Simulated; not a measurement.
# SrO: thermopower of holes and electrons

SrO (space group P6₃/mmc, No. 194), a = 4.189 Å and c = 5.050 Å. Bands from the unnamed code (LDA, 18 × 18 × 12 k-points) were interpolated to a fine mesh. Transport follows from them with one relaxation time τ for all states and with bands that stay as they are when carriers are added.

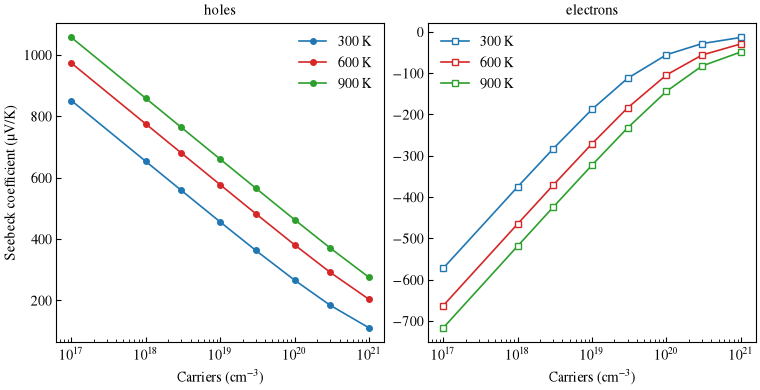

With 10²⁰ carriers per cm³ at 300 K, holes give 266 µV/K and electrons −55 µV/K. The density-of-states masses at 300 K, all valleys counted, are 2.4 m_e for holes and 0.40 m_e for electrons; the heavier side has the larger |S|. Between 10¹⁸ and 10¹⁹ cm⁻³ |S| of holes falls by 197 µV/K, close to (k_B/e) ln 10 = 198 µV/K, the step per tenfold doping when carriers are few enough for Boltzmann statistics. From 10²⁰ to 10²¹ cm⁻³ |S| of holes falls by only 155 µV/K; at the heavier doping the Fermi level lies 0.11 eV inside the band. At every doping shown |S| is larger at 900 K than at 300 K. SrO normally takes another structure (Fm3̄m).

Unless a measurement is named, the values are calculated.

Measured cost of this study's runs, whether or not they are used above (unnamed code, LDA, SrO, 4 atoms, cutoff 420 eV), all on 2 threads of Intel Xeon 6975P-C (Granite Rapids), shared host:

| run | k-mesh | dense mesh | runs | wall time |
| --- | --- | --- | --- | --- |
| SCF | 6×6×4 | – | 1 | 0.87 s |
| cell relaxation | 9×9×6 | – | 2 | 4.4 to 14 s each |
| SCF, dense-mesh levels and bands, from a saved state | 9×9×6 | 18×18×12 | 1 | 5.9 s |
| SCF and states at listed k-points, from a saved state | 9×9×6 | – | 1 | 4.6 s |
